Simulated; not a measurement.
# The self-interstitial Al_i (6-fold void) in SrAl2S4 (Cccm) at charge +2

Aim: the structure, spin and electronic states of Al_i (6-fold void) in SrAl2S4 (Cccm) with charge +2. The model is a cell of 56 host atoms with 1 Al put in.

Method: plane-wave PAW DFT, PBEsol; relaxation and single points of a defect supercell at fixed charge in a uniform background.

## (1) Set-up

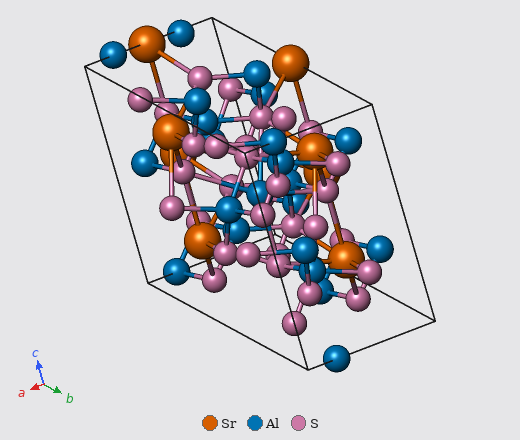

Start, viewed slightly off an axis; strontium orange, aluminium blue, sulfur pink. Bonds to atoms that aren't drawn are left out. Some periodic images of atoms are drawn too.

The cell holds 57 atoms: 8 Sr, 17 Al and 32 S. Its edges and angles: a = 14.695 Å, b = 11.978 Å, c = 11.937 Å, α = 75.8°, β = 52.2°, γ = 52.0°. It derives from SrAl2S4 (space group Cccm). Nearest the centre at fractional (0.356, 0.370, 0.130): Al57 at 0.00 Å, S49 at 2.93 Å, S33 at 2.94 Å, Sr5 at 2.97 Å, Sr8 at 2.97 Å, S37 at 3.02 Å, S54 at 3.07 Å, S51 at 3.18 Å. The cell carries charge +2.

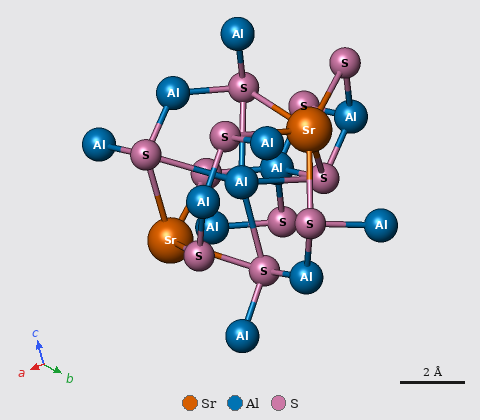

The atoms within 5 Å of the centre.

Known beforehand: the electronic dielectric constant, (5.15, 4.65, 4.64), and the static one, (9.32, 8.46, 7.92), from a response run on this crystal (DFPT, PBEsol) at that run's own cell.

The cell's shortest repeat is 11.8 Å.

The total moment is held at 1 μB.

## (2) Relaxing the atoms, PBEsol

Each atom starts 0.05 Å or so off its site in a random direction. Forces are taken at one point at (¼, ¼, ¼). The cell holds 2 electrons fewer than the neutral one, with a uniform background that keeps it neutral on the whole. The electron count is odd, so at least one spin is unpaired; this run locks the moment at 1 μB.

qp2_M1.relax/input.yaml reads:

```yaml
crystal:
  lattice:
    - [0.0, 10.36681709, 10.41477452]
    - [5.91708563, 0.0, 10.41477452]
    - [5.91708563, 10.36681709, 0.0]
  atoms:
    - { symbol: Sr, position: [0.375, 0.875, 0.125] }
    - { symbol: Sr, position: [0.375, 0.875, 0.625] }
    - { symbol: Sr, position: [0.875, 0.375, 0.125] }
    - { symbol: Sr, position: [0.875, 0.375, 0.625] }
    - { symbol: Sr, position: [0.125, 0.625, 0.375] }
    - { symbol: Sr, position: [0.125, 0.625, 0.875] }
    - { symbol: Sr, position: [0.625, 0.125, 0.375] }
    - { symbol: Sr, position: [0.625, 0.125, 0.875] }
    - { symbol: Al, position: [0.11860939, 0.88139061, 0.11981368] }
    - { symbol: Al, position: [0.11860939, 0.88139061, 0.61981368] }
    - { symbol: Al, position: [0.61860939, 0.38139061, 0.11981368] }
    - { symbol: Al, position: [0.61860939, 0.38139061, 0.61981368] }
    - { symbol: Al, position: [0.38139061, 0.61860939, 0.38018632] }
    - { symbol: Al, position: [0.38139061, 0.61860939, 0.88018632] }
    - { symbol: Al, position: [0.88139061, 0.11860939, 0.38018632] }
    - { symbol: Al, position: [0.88139061, 0.11860939, 0.88018632] }
    - { symbol: Al, position: [0.36981368, 0.13018632, 0.36860939] }
    - { symbol: Al, position: [0.36981368, 0.13018632, 0.86860939] }
    - { symbol: Al, position: [0.86981368, 0.63018632, 0.36860939] }
    - { symbol: Al, position: [0.86981368, 0.63018632, 0.86860939] }
    - { symbol: Al, position: [0.13018632, 0.36981368, 0.13139061] }
    - { symbol: Al, position: [0.13018632, 0.36981368, 0.63139061] }
    - { symbol: Al, position: [0.63018632, 0.86981368, 0.13139061] }
    - { symbol: Al, position: [0.63018632, 0.86981368, 0.63139061] }
    - { symbol: S, position: [0.32363615, 0.67636385, 0.09106717] }
    - { symbol: S, position: [0.32363615, 0.67636385, 0.59106717] }
    - { symbol: S, position: [0.82363615, 0.17636385, 0.09106717] }
    - { symbol: S, position: [0.82363615, 0.17636385, 0.59106717] }
    - { symbol: S, position: [0.17636385, 0.82363615, 0.40893283] }
    - { symbol: S, position: [0.17636385, 0.82363615, 0.90893283] }
    - { symbol: S, position: [0.67636385, 0.32363615, 0.40893283] }
    - { symbol: S, position: [0.67636385, 0.32363615, 0.90893283] }
    - { symbol: S, position: [0.34106717, 0.15893283, 0.07363615] }
    - { symbol: S, position: [0.34106717, 0.15893283, 0.57363615] }
    - { symbol: S, position: [0.84106717, 0.65893283, 0.07363615] }
    - { symbol: S, position: [0.84106717, 0.65893283, 0.57363615] }
    - { symbol: S, position: [0.15893283, 0.34106717, 0.42636385] }
    - { symbol: S, position: [0.15893283, 0.34106717, 0.92636385] }
    - { symbol: S, position: [0.65893283, 0.84106717, 0.42636385] }
    - { symbol: S, position: [0.65893283, 0.84106717, 0.92636385] }
    - { symbol: S, position: [0.41743096, 0.91743096, 0.33256904] }
    - { symbol: S, position: [0.41743096, 0.91743096, 0.83256904] }
    - { symbol: S, position: [0.91743096, 0.41743096, 0.33256904] }
    - { symbol: S, position: [0.91743096, 0.41743096, 0.83256904] }
    - { symbol: S, position: [0.08256904, 0.08256904, 0.16743096] }
    - { symbol: S, position: [0.08256904, 0.08256904, 0.66743096] }
    - { symbol: S, position: [0.58256904, 0.58256904, 0.16743096] }
    - { symbol: S, position: [0.58256904, 0.58256904, 0.66743096] }
    - { symbol: S, position: [0.08256904, 0.58256904, 0.16743096] }
    - { symbol: S, position: [0.08256904, 0.58256904, 0.66743096] }
    - { symbol: S, position: [0.58256904, 0.08256904, 0.16743096] }
    - { symbol: S, position: [0.58256904, 0.08256904, 0.66743096] }
    - { symbol: S, position: [0.41743096, 0.41743096, 0.33256904] }
    - { symbol: S, position: [0.41743096, 0.41743096, 0.83256904] }
    - { symbol: S, position: [0.91743096, 0.91743096, 0.33256904] }
    - { symbol: S, position: [0.91743096, 0.91743096, 0.83256904] }
  supercell: [1, 1, 1]
  defects:
    - { interstitial: { symbol: Al, position: [0.356364, 0.370336, 0.129664] } }
total_charge: 2
basis:
  ecutwfc: 420
  xc_grid: 2
hamiltonian:
  xc: pbesol
kpoints:
  mp_grid: { grid: [1, 1, 1], shift: [0.25, 0.25, 0.25] }
magnetization:
  spin_polarized: true
  initial_magnetization: 1
  spin_locking: { lock_magnetization: hard }
scf:
  occupations: { method: fixed }
  max_iter: 60
output:
  forces: true
  charged_corrections: { epsilon: [5.15, 4.65, 4.64], static_epsilon: [9.32, 8.46, 7.92] }
relax:
  f_tol: 0.02
  max_steps: 80
  random_displacement: { amplitude: 0.05, seed: 1318 }
checkpoint:
  write: "../qp2_M1.relax.run"
  compress: false
  write_wavefunctions: true
  write_every: 100000
```

Launch:

```sh
dft run input.yaml --threads 4 --pin off --max-ram 7536MiB --backend cpu --events-out ev --progress --plain --runs-dir out
```

Numbers of over 12 decimals in the logs are rounded to 6 here.

Output:

```text
[... repeated set-up lines and file paths are left out, and long positions are rounded to six places ...]
Engine: dft, aarch64-unknown-linux-gnu
Pseudopotentials: kind: paw
Pseudopotential: Sr, paw, valence charge 10, recommended cutoff 420 eV (normal), Sr.paw
Pseudopotential: Al, paw, valence charge 3, recommended cutoff 420 eV (normal), Al.paw
Pseudopotential: S, paw, valence charge 6, recommended cutoff 420 eV (normal), S.paw
Functional definition: PBEsol
  exchange = pbesol_x
  correlation = pbesol_c
Crystal: 57 atoms, lattice volume = 1277.713 Å³
Basis set: ecut = 420 eV, 24919 PW (Γ), exchange–correlation on 200×162×160 points (8 copies of the dense FFT grid, shifted against one another)
Bands: 218, of which v1, the nominal top of the filled ones, is band 161 counted from 1 (160 counted from 0)
Symmetry: 1 space group operations
k-points: 1
Non-local potential: Sr, projectors of the file, l = 0: 3, l = 1: 2, l = 2: 2
Non-local potential: Al, projectors of the file, l = 0: 2, l = 1: 2, l = 2: 1
Non-local potential: S, projectors of the file, l = 0: 2, l = 1: 2, l = 2: 2
PAW form: soft (Blöchl's): semilocal exchange-correlation on the pseudo side does not see the compensation charge
PAW frozen core: Sr, regenerated for the run's functional, and the local potential with it (the file was generated under x = pbe(κ = 0.804, μ = 0.219515), c = pbe(β = 0.066725))
PAW frozen core: Al, regenerated for the run's functional, and the local potential with it (the file was generated under x = pbe(κ = 0.804, μ = 0.219515), c = pbe(β = 0.066725))
PAW frozen core: S, regenerated for the run's functional, and the local potential with it (the file was generated under x = pbe(κ = 0.804, μ = 0.219515), c = pbe(β = 0.066725))
PAW one-centre angular grid: Sr, 110 points (default); XC on 64 Gauss nodes
PAW one-centre angular grid: Al, 110 points (default); XC on 64 Gauss nodes
PAW one-centre angular grid: S, 110 points (default); XC on 64 Gauss nodes
Initial density: superposition of atomic densities (chi_scale 0.1, normalization cell, long waves kept (reshape's long-wave potential 0.06 eV rms))
Starting moments: Σ|m| = 1 μB on 57 of 57 sites
Initial wavefunctions: pseudopotential atomic-orbital guess
Functional: x = pbesol(κ = 0.804, μ = 0.123457), c = pbesol(β = 0.046)
SCF iter   1: F=—  HF=-65276.445574 eV  |F-HF|=—  |Δ(HF+E_count)|=         —  Δρ=1.98e-2 (↑1.94e-2 ↓1.98e-2)  dr2=3.50e1  dr2_m=2.27e-2  M=1.000 μB ∫|m|=1.007 μB  β_m=0.30  ethr=3.10e-3  ⟨swp⟩=8.0  Hψ=1560  notcnv=0  defer=106
preconditioner: auto → Resta (q_TF=auto, 2.167 Å⁻¹)  ε∞=4.0  [insulator: Δε(μ)=0.379 eV  Ē_g=9.568 eV  n_scr=192 (ndim 8)  ℏωp=16.7 eV  f_vac=0.000  ε∞_Penn≈4.0]
spin=Collinear: Resta preconditioning applied to the charge; magnetization (m = ρ↑ − ρ↓) channel mixes plain (no charge-response kernel on spin).
SCF iter   2: F=—  HF=-65269.641208 eV  |F-HF|=—  |Δ(HF+E_count)|=    6.80e0  Δρ=1.40e-2 (↑1.37e-2 ↓1.40e-2)  dr2=1.79e1  dr2_m=9.83e-3  M=1.000 μB ∫|m|=1.009 μB  β_m=0.65  ethr=3.10e-3  ⟨swp⟩=4.5  Hψ=787  notcnv=0  defer=110
SCF iter   3: F=—  HF=-65262.776273 eV  |F-HF|=—  |Δ(HF+E_count)|=    6.86e0  Δρ=2.40e-3 (↑2.39e-3 ↓2.40e-3)  dr2=3.44e-1  dr2_m=5.80e-4  M=1.000 μB ∫|m|=1.035 μB  β_m=0.82  ethr=3.10e-3  ⟨swp⟩=4.5  Hψ=903  notcnv=0  defer=110
SCF iter   4: F=—  HF=-65262.821428 eV  |F-HF|=—  |Δ(HF+E_count)|=   4.52e-2  Δρ=6.37e-4 (↑6.09e-4 ↓6.37e-4)  dr2=3.57e-2  dr2_m=9.13e-5  M=1.000 μB ∫|m|=1.048 μB  β_m=0.85  ethr=1.07e-4  ⟨swp⟩=3.0  Hψ=590  notcnv=0  defer=111
SCF iter   5: F=—  HF=-65262.835100 eV  |F-HF|=—  |Δ(HF+E_count)|=   1.37e-2  Δρ=2.33e-4 (↑2.10e-4 ↓2.33e-4)  dr2=6.57e-3  dr2_m=1.70e-5  M=1.000 μB ∫|m|=1.047 μB  β_m=0.92  ethr=1.11e-5  ⟨swp⟩=3.0  Hψ=560  notcnv=0  defer=111
SCF iter   6: F=—  HF=-65262.843001 eV  |F-HF|=—  |Δ(HF+E_count)|=   7.90e-3  Δρ=1.13e-4 (↑9.57e-5 ↓1.13e-4)  dr2=1.77e-3  dr2_m=4.74e-6  M=1.000 μB ∫|m|=1.046 μB  β_m=0.94  ethr=2.05e-6  ⟨swp⟩=2.0  Hψ=633  notcnv=0  defer=111
SCF iter   7: F=—  HF=-65262.844902 eV  |F-HF|=—  |Δ(HF+E_count)|=   1.90e-3  Δρ=4.27e-5 (↑3.76e-5 ↓4.27e-5)  dr2=2.22e-4  dr2_m=6.51e-7  M=1.000 μB ∫|m|=1.046 μB  β_m=0.95  ethr=5.53e-7  ⟨swp⟩=2.0  Hψ=522  notcnv=0  defer=111
SCF iter   8: F=—  HF=-65262.845266 eV  |F-HF|=—  |Δ(HF+E_count)|=   3.64e-4  Δρ=1.57e-5 (↑1.40e-5 ↓1.57e-5)  dr2=2.41e-5  dr2_m=7.64e-8  M=1.000 μB ∫|m|=1.046 μB  β_m=0.97  ethr=6.91e-8  ⟨swp⟩=2.0  Hψ=618  notcnv=0  defer=111
SCF iter   9: F=-65262.845304 eV  HF=-65262.845304 eV  |F-HF|=1.35e-7  |Δ(HF+E_count)|=   3.84e-5  Δρ=5.84e-6 (↑4.89e-6 ↓5.84e-6)  dr2=3.05e-6  dr2_m=1.07e-8  M=1.000 μB ∫|m|=1.046 μB  ethr=3.12e-9  ⟨swp⟩=4.0  Hψ=1391  notcnv=0
SCF 1 converged in 9 iterations: F = -65262.845304 eV  dr2 = 3.05e-6
  greatest PAW one-centre occupation: 0.986 electrons in one spin orbital (limit 2), on the Sr atom at site 3 (counted from 0), in its partial waves of l = 0
relax step   1: F+E_penalty+E_count = -65262.84530414 eV  Δ(F+E_penalty+E_count) = +0.000e0 eV  max|allowed force component| = 1.842e0 eV/Å  Δτ_max = 0.0000 Å  (9 SCF iters, dr2 threshold 1.00e-5 eV, accepted)
[... the SCF cycles and remarks between the steps are left out from here to the last step ...]
relax step   2: F+E_penalty+E_count = -65264.11828954 eV  Δ(F+E_penalty+E_count) = -1.273e0 eV  max|allowed force component| = 8.238e-1 eV/Å  Δτ_max = 0.1961 Å  (6 SCF iters, dr2 threshold 1.00e-4 eV, accepted)
relax step   3: F+E_penalty+E_count = -65264.78361337 eV  Δ(F+E_penalty+E_count) = -6.653e-1 eV  max|allowed force component| = 3.980e-1 eV/Å  Δτ_max = 0.1954 Å  (6 SCF iters, dr2 threshold 4.24e-5 eV, accepted)
relax step   4: F+E_penalty+E_count = -65264.93399641 eV  Δ(F+E_penalty+E_count) = -1.504e-1 eV  max|allowed force component| = 2.821e-1 eV/Å  Δτ_max = 0.1950 Å  (6 SCF iters, dr2 threshold 3.17e-5 eV, accepted)
relax step   5: F+E_penalty+E_count = -65265.05553641 eV  Δ(F+E_penalty+E_count) = -1.215e-1 eV  max|allowed force component| = 2.018e-1 eV/Å  Δτ_max = 0.2000 Å  (7 SCF iters, dr2 threshold 1.86e-5 eV, accepted)
relax step   6: F+E_penalty+E_count = -65265.10577715 eV  Δ(F+E_penalty+E_count) = -5.024e-2 eV  max|allowed force component| = 1.764e-1 eV/Å  Δτ_max = 0.1943 Å  (7 SCF iters, dr2 threshold 2.05e-5 eV, accepted)
relax step   7: F+E_penalty+E_count = -65265.12284628 eV  Δ(F+E_penalty+E_count) = -1.707e-2 eV  max|allowed force component| = 1.419e-1 eV/Å  Δτ_max = 0.2000 Å  (6 SCF iters, dr2 threshold 1.59e-5 eV, accepted)
relax step   8: F+E_penalty+E_count = -65265.12081742 eV  Δ(F+E_penalty+E_count) = +2.029e-3 eV  max|allowed force component| = 1.743e-1 eV/Å  Δτ_max = 0.1336 Å  (6 SCF iters, dr2 threshold 1.30e-5 eV, rejected (line search))
relax step   9: F+E_penalty+E_count = -65265.14061203 eV  Δ(F+E_penalty+E_count) = -1.777e-2 eV  max|allowed force component| = 4.478e-2 eV/Å  Δτ_max = 0.0653 Å  (7 SCF iters, accepted)
relax step  10: F+E_penalty+E_count = -65265.14532450 eV  Δ(F+E_penalty+E_count) = -4.712e-3 eV  max|allowed force component| = 2.008e-2 eV/Å  Δτ_max = 0.1000 Å  (7 SCF iters, accepted)
relax step  11: F+E_penalty+E_count = -65265.14685013 eV  Δ(F+E_penalty+E_count) = -1.526e-3 eV  max|allowed force component| = 4.859e-2 eV/Å  Δτ_max = 0.0982 Å  (7 SCF iters, accepted)
relax step  12: F+E_penalty+E_count = -65265.14783376 eV  Δ(F+E_penalty+E_count) = -9.836e-4 eV  max|allowed force component| = 2.463e-2 eV/Å  Δτ_max = 0.0145 Å  (6 SCF iters, dr2 threshold 4.75e-7 eV, accepted)
relax step  13: F+E_penalty+E_count = -65265.14831160 eV  Δ(F+E_penalty+E_count) = -4.778e-4 eV  max|allowed force component| = 1.261e-2 eV/Å  Δτ_max = 0.0146 Å  (6 SCF iters, accepted)
SCF iter   1: F=—  HF=-65265.148296 eV  |F-HF|=—  |Δ(HF+E_count)|=         —  Δρ=1.81e-4 (↑1.81e-4 ↓1.79e-4)  dr2=3.26e-3  dr2_m=2.93e-5  M=1.000 μB ∫|m|=1.049 μB  β_m=0.30  ethr=1.06e-5  ⟨swp⟩=6.0  Hψ=823  notcnv=0  defer=111
SCF iter   2: F=—  HF=-65265.147884 eV  |F-HF|=—  |Δ(HF+E_count)|=   4.12e-4  Δρ=1.25e-4 (↑1.25e-4 ↓1.24e-4)  dr2=1.36e-3  dr2_m=1.36e-5  M=1.000 μB ∫|m|=1.050 μB  β_m=0.57  ethr=1.01e-6  ⟨swp⟩=1.5  Hψ=453  notcnv=0  defer=111
SCF iter   3: F=—  HF=-65265.147596 eV  |F-HF|=—  |Δ(HF+E_count)|=   2.88e-4  Δρ=2.84e-5 (↑2.69e-5 ↓2.84e-5)  dr2=3.79e-5  dr2_m=5.08e-7  M=1.000 μB ∫|m|=1.050 μB  β_m=0.68  ethr=4.24e-7  ⟨swp⟩=2.0  Hψ=635  notcnv=0  defer=111
SCF iter   4: F=—  HF=-65265.148619 eV  |F-HF|=—  |Δ(HF+E_count)|=   1.02e-3  Δρ=7.57e-6 (↑7.01e-6 ↓7.57e-6)  dr2=3.08e-6  dr2_m=9.20e-8  M=1.000 μB ∫|m|=1.050 μB  β_m=0.73  ethr=1.18e-8  ⟨swp⟩=2.5  Hψ=641  notcnv=0  defer=111
SCF iter   5: F=—  HF=-65265.148620 eV  |F-HF|=—  |Δ(HF+E_count)|=   9.02e-7  Δρ=2.39e-6 (↑2.39e-6 ↓2.06e-6)  dr2=2.32e-7  dr2_m=1.48e-8  M=1.000 μB ∫|m|=1.050 μB  β_m=0.87  ethr=9.60e-10  ⟨swp⟩=2.5  Hψ=587  notcnv=0  defer=111
iter 6 did not close the SCF: its close was put off for a magnetic moment that had not settled (scf_convergence_deferred on its scf_iter line)
SCF iter   6: F=-65265.148620 eV  HF=-65265.148620 eV  |F-HF|=1.08e-9  |Δ(HF+E_count)|=   1.79e-7  Δρ=6.51e-7 (↑6.51e-7 ↓6.36e-7)  dr2=3.11e-8  dr2_m=5.50e-10  M=1.000 μB ∫|m|=1.050 μB  β_m=0.85  ethr=3.12e-11  ⟨swp⟩=4.5  Hψ=1392  notcnv=0
SCF iter   7: F=-65265.148620 eV  HF=-65265.148620 eV  |F-HF|=2.71e-9  |Δ(HF+E_count)|=   1.15e-8  Δρ=1.53e-7 (↑1.52e-7 ↓1.53e-7)  dr2=1.83e-9  dr2_m=2.05e-11  M=1.000 μB ∫|m|=1.050 μB  ethr=9.68e-12  ⟨swp⟩=2.0  Hψ=1078  notcnv=0
SCF 14 converged in 7 iterations: F = -65265.148620 eV  dr2 = 1.83e-9
relax step  14: F+E_penalty+E_count = -65265.14862005 eV  Δ(F+E_penalty+E_count) = -3.084e-4 eV  max|allowed force component| = 6.692e-3 eV/Å  Δτ_max = 0.0290 Å  (7 SCF iters, accepted)
NSCF: frozen V_eff on 1 k-points
the band table was solved once a step of the walk had ended and its energy, with any forces and stress, was formed, with the checks that follow a solve (2456 applications of the Hamiltonian). They found nothing against the state; [...]
SCF converged after 7 iterations
Stability checked in part: among states of this total moment the steps that led to this state did not find it unstable. No probe was made; neither looks for a lower state of another moment (fixed_total_moment; see scf.lower_state_search)
Magnetization: 1.0000 μB (161.0000 up, 160.0000 down)
Absolute magnetization: 1.0496 μB (∫|ρ↑−ρ↓|, with the PAW one-centre terms)
Spin contamination: 0.0029 ħ² per cell (⟨S²⟩ above its minimum at these occupations)
Per-site moments (μB) at R_I (Å): [(0.00122551, 1.246149), (0.000527662, 1.256893), (0.000642284, 1.254934), [... 54 left out ...]
Free energy (F): -65265.148620 eV
Harris-Foulkes:  -65265.148620 eV  (|F-HF|=2.71e-9)
Internal energy: -65265.148620 eV  (E = F + TS)
E sigma→0 (E₀):  -65265.148620 eV
Fermi energy:    5.639447 (↑ 5.639447, ↓ 4.602137) eV
--- Per-component energies (eV) ---
  E_band       = -938.457843
  E_kinetic    = 5781.063628
  E_local      = -10134.906524  (includes V_loc(G=0)·N_el)
  E_nonlocal   = 2709.202129
  E_hartree    = 2924.613241
  E_xc         = -5122.439438
  E_vxc        = -4588.476712  (∫ρ·V_xc dr)
  E_paw        = -47580.625119  (= ΣΔE_a)
  E_vpaw       = -554.566859  (= ΣTr[D̂ρ^β])
  E_aug_tail   = -0.000001  (compensation charges beyond the density's cutoff)
  E_ewald      = -13845.439055
  E_core_change = 3.382520  (= ΣΔE_core)
  E_smearing   = -0.000000  (= −TS)
  E_closure    = -0.000000  (closes the sum)
  E_deformation_potential = 24.966426  (in the stress; not in F)
  Σ components = -65265.148620   (vs F -65265.148620, Δ=0.00e0)
--- Forces (eV/Å), atoms counted from 1 ---
  atom   1  Sr     0.00099701     0.00187915     0.00034354
  atom   2  Sr    -0.00017112    -0.00079810    -0.00108046
  [... 2 atoms left out ...]
  atom   5  Sr    -0.00358198    -0.00347309     0.00061266
  [... 2 atoms left out ...]
  atom   8  Sr    -0.00005066     0.00058667     0.00134278
  [... 12 atoms left out ...]
  atom  21  Al    -0.00102451     0.00049210     0.00345647
  [... 11 atoms left out ...]
  atom  33  S      0.00316858    -0.00323389     0.00420095
  [... 3 atoms left out ...]
  atom  37  S     -0.00061502     0.00038478     0.00145518
  [... 11 atoms left out ...]
  atom  49  S      0.00669273    -0.00601910     0.00062671
  [... 1 atom left out ...]
  atom  51  S     -0.00361320     0.00400497     0.00273340
  [... 1 atom left out ...]
  atom  53  S     -0.00071650     0.00053164     0.00312475
  atom  54  S      0.00257457    -0.00044685    -0.00356999
  [... 2 atoms left out ...]
  atom  57  Al    -0.00650075     0.00018811    -0.00150418
  max |Σ_I F_I| component: 3.05e-5 eV/Å
--- Charged-cell corrections in eV (Makov–Payne, q = +2.000 e, ε = [9.320, 8.460, 7.920]) ---
  F (periodic)     = -65265.148620  (uncorrected; the corrections below are reported, never added to it)
  E_corr1          = +0.892876  (monopole, q²α_M/2ε̄L, of the cell on which ε is isotropic)
  F Makov-Payne    = -65264.255744  (F + E_corr1; no measured alignment; for a localised charge, not one spread in a band: unchecked)
  no potential alignment in this run, which stands beside a crystal: run the host's input off dft write-host-input, and read the two finished runs by dft place-levels (neither reads a slab, a wire or a sheet, whose cell leaves a vacuum)
--- Band table (eV) ---
  k-point 0 ↑: bands = ["-28.8485", "-28.8445", "-28.8367", "-28.8281", [... 210 left out ...] "10.8159", "10.8506", "10.8958", "10.9355"]
  k-point 0 ↓: bands = ["-28.8482", "-28.8419", "-28.8364", "-28.8253", [... 210 left out ...] "10.8287", "10.8665", "10.9085", "10.9494"]
--- Relaxed structure (14 steps of the walk, 13 accepted, 0 SCFs on fresh bases) ---
  F+E_penalty+E_count = -65265.14862005 eV   max|allowed force component| = 6.692e-3 eV/Å
  atoms:
    - { symbol: Sr, position: [0.377104, 0.868175, 0.122818] }
    - { symbol: Sr, position: [0.379676, 0.867321, 0.628009] }
    [... 2 atoms left out ...]
    - { symbol: Sr, position: [0.104653, 0.657962, 0.395872] }
    [... 2 atoms left out ...]
    - { symbol: Sr, position: [0.655449, 0.106415, 0.844792] }
    [... 12 atoms left out ...]
    - { symbol: Al, position: [0.114739, 0.367424, 0.134109] }
    [... 11 atoms left out ...]
    - { symbol: S, position: [0.332886, 0.163677, 0.080332] }
    [... 3 atoms left out ...]
    - { symbol: S, position: [0.162879, 0.334201, 0.423019] }
    [... 11 atoms left out ...]
    - { symbol: S, position: [0.104125, 0.554897, 0.172883] }
    [... 1 atom left out ...]
    - { symbol: S, position: [0.556326, 0.103698, 0.167794] }
    [... 1 atom left out ...]
    - { symbol: S, position: [0.409837, 0.423163, 0.331748] }
    - { symbol: S, position: [0.421188, 0.411695, 0.837808] }
    [... 2 atoms left out ...]
    - { symbol: Al, position: [0.322651, 0.329402, 0.173735] }
```

It took 5.4 min on 4 threads of Arm Neoverse V1, shared host; peak memory 3.1 GiB; 21 min of CPU time.

(Continued in part 2 of 2.)

[Logs are printed without paths, hosts, clocks, repeated set-up lines and the standing remarks that a program may print on its own settings, such as how far it seeks lower states.]

[Hosts, paths, dates, database ids (printed as entryN), source tags and the programs' standing remarks are cut or masked in the printed files.]

[A defect's name tells the site on which it was built; relaxed atoms can leave that site.]

[For some hosts the program warned that the k-mesh of the response run may be too coarse for force constants and the static dielectric constant; such warnings are not shown here.]
